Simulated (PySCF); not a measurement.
# N2O (SMILES N#[N+][O-]) at B3LYP/cc-pVTZ

Aim: the vertical ionisation energy of N2O at B3LYP/cc-pVTZ, from 2 runs. 

The results are computed with PySCF 2.14.0.

1 further run of the same task is left out (set aside as unsound or not needed).

**The experiment to reproduce.**

NIST CCCBDB quotes, for the gas: dipole moment 0.17 D.

The results are compared with them further down.

## (1) The molecule

N2O has 3 atoms, charge 0, and is taken as a singlet. As SMILES, `N#[N+][O-]`. The coordinates come from a PBE0-D4/def2-TZVP relaxation.

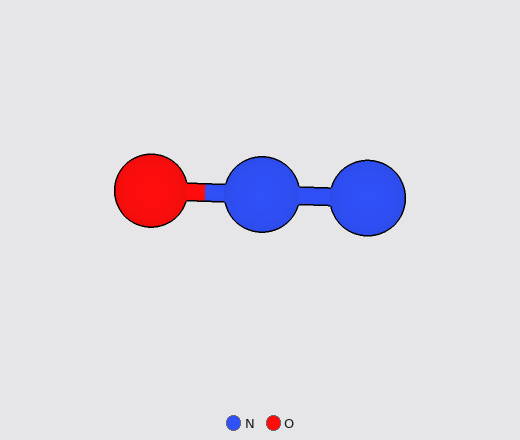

The structure, seen from a chosen angle (nitrogen blue, oxygen red).

## (2) The energy at B3LYP/cc-pVTZ

input.py

```python
from pyscf import gto, dft

mol = gto.Mole()
mol.atom = [
    ('N', (-0.511700, 1.001300, -0.167900)),
    ('N', (-0.008400, 0.016500, -0.002800)),
    ('O', (0.520100, -1.017800, 0.170700)),
]
mol.max_memory = 1860
mol.verbose = 3
mol.basis = 'cc-pvtz'
mol.build()

myscf = dft.RKS(mol)
myscf.xc = 'b3lyp'
myscf.grids.level = 5
myscf.conv_tol = 1e-10
myscf.kernel()
if not myscf.converged:
    myscf = myscf.newton().run(myscf.mo_coeff, myscf.mo_occ)

e_final = myscf.e_tot
print(f'total energy: {e_final:.8f} hartree')
```

Launch:

```bash
$ OMP_NUM_THREADS=1 python input.py
```

The log of the run:

```text
converged SCF energy = -184.735040998089
total energy: -184.73504100 hartree
```

Wall time 4.2 s (1 thread of AMD EPYC 9B45 (Zen 5), shared host); peak memory 0.43 GiB.

## (3) The doublet cation, same level

calc.py

```python
from pyscf import gto, dft

mol = gto.M(
    atom=[
    ('N', (-0.511700, 1.001300, -0.167900)),
    ('N', (-0.008400, 0.016500, -0.002800)),
    ('O', (0.520100, -1.017800, 0.170700)),
],
    verbose=3,
    basis='cc-pvtz',
    spin=1,
    charge=1,
    max_memory=1860,
)

mf = dft.UKS(mol, xc='b3lyp')
mf.conv_tol = 1e-10
mf.grids.level = 5
mf.kernel()
if not mf.converged:
    mf = mf.newton().run(mf.mo_coeff, mf.mo_occ)

e_tot = mf.e_tot
print('E(%s) = %.9f' % ('B3LYP', e_tot))
```

Launch:

```bash
$ OMP_NUM_THREADS=1 python calc.py
```

The log of the run:

```text
converged SCF energy = -184.260859674508  <S^2> = 0.76825493  2S+1 = 2.0181724
E(B3LYP) = -184.260859675
```

Wall time 7.5 s (1 thread of AMD EPYC 9B45 (Zen 5), shared host); peak memory 0.44 GiB.

## (4) Outcome

Level: B3LYP/cc-pVTZ.

| quantity | value |
| --- | --- |
| singlet N2O: total energy | -184.73504 Eh |
| singlet N2O: dipole moment | 0.01 D |
| singlet N2O: HOMO energy | -9.50 eV |
| singlet N2O: LUMO energy | -0.42 eV |
| singlet N2O: HOMO–LUMO gap | 9.09 eV |
| doublet cation: total energy | -184.26086 Eh |
| doublet cation: HOMO energy (highest over α and β) | -19.29 eV |
| doublet cation: LUMO energy (lowest over α and β) | -16.30 eV |
| doublet cation: ⟨S²⟩ | 0.768 |
| vertical ionisation energy (to the doublet cation) | 12.903 eV |

In words: Removing an electron at fixed nuclei costs 12.90 eV (1245 kJ/mol). The negative HOMO energy of the first species, 9.50 eV, lies 3.40 eV below that difference. Mulliken charges (singlet N2O) run from -0.18 on O3 to +0.32 on N2. At B3LYP/cc-pVTZ: Experiment gives 0.17 D for the dipole moment (NIST CCCBDB), so the computed value is 0.16 D (95 %) too low. Mulliken charges (doublet cation) run from +0.23 on O3 to +0.52 on N2.
